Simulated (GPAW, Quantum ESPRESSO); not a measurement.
The O K edge of atom 5 in TiBrO (Pmmn), with 2 Ti at 1.95 Å and 2 Ti at 2.24 Å (4-fold, site symmetry mm2), was computed in 2 ways: excited-electron core hole (neutral cell) and no core hole. Program and functional: Quantum ESPRESSO XSpectra, LDA, Lorentzian half width 0.3 eV up to 4 eV, rising linearly to 2.5 eV at 25 eV; cells of 6 and 12 atoms (the run without a hole in the smaller).

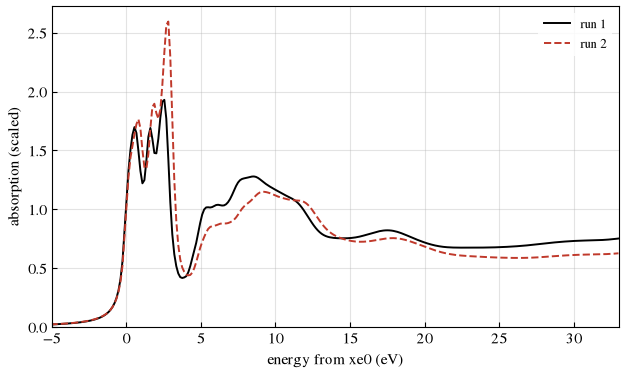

Each run is counted from its own lowest empty level or Fermi level and scaled to a mean of 1 over its first 20 eV.

**Question.** Which run is which?

Run 1: excited-electron core hole (neutral cell) (area from −2 to 6 eV 7.3, main maxima 0.5 eV (1.70), 1.6 eV (1.69), 2.5 eV (1.93) and 8.6 eV (1.28)). Run 2: no core hole (area from −2 to 6 eV 8.0, main maxima 0.8 eV (1.77), 1.9 eV (1.90), 2.8 eV (2.60) and 9.2 eV (1.15)). With each curve scaled to its own mean, the area from −2 to 6 eV with the hole is 7.3 against 8.0, and the centre of weight from −1 to 20 eV moves by +0.3 eV (first and strongest maxima below 20 eV: 0.8 eV (1.77), 1.9 eV (1.90) and 2.8 eV (2.60) without the hole, 0.5 eV (1.70), 1.6 eV (1.69) and 2.5 eV (1.93) with it): the near-edge weight falls against the higher-lying part.

Wall times in the study that this comes from, which may hold more runs than are used here (LDA, TiBrO, cutoff 52 Ry), on shared hosts:

| program | run | atoms | k-mesh | core hole | hardware | wall time |
| --- | --- | --- | --- | --- | --- | --- |
| Quantum ESPRESSO's pw.x | SCF | 6 | 8×7×3 | – | 4 MPI ranks of Arm Neoverse V2 | 44 s |
| Quantum ESPRESSO's xspectra.x | a stored spectrum broadened anew | 6 | 9×8×4 | – | 1 thread of Arm Neoverse V2 | 11 s |
| Quantum ESPRESSO's pw.x | SCF | 12 | 5×5×5 | XCH | 4 MPI ranks of Arm Neoverse V2 | 2.5 min |
| Quantum ESPRESSO's xspectra.x | a stored spectrum broadened anew | 12 | 6×6×6 | XCH | 1 thread of Arm Neoverse V2 | 8.7 s |

Each time is that of one step. Some steps read the files of earlier runs, which need not all be listed here.

[Hosts, paths, dates, database ids (printed as entryN), source tags and the programs' standing remarks are cut or masked in the printed files.]

[Lists of maxima count a maximum above −3 eV only where it reaches 4 % of the highest in the window and stands out from its surroundings by 2 % of it (1.5 % where it reaches 55 %); shoulders and weaker maxima are passed over, and of the rest the first, up to two pre-edge ones and the few strongest are named.]

[This study's Quantum ESPRESSO runs used version 7.5.]
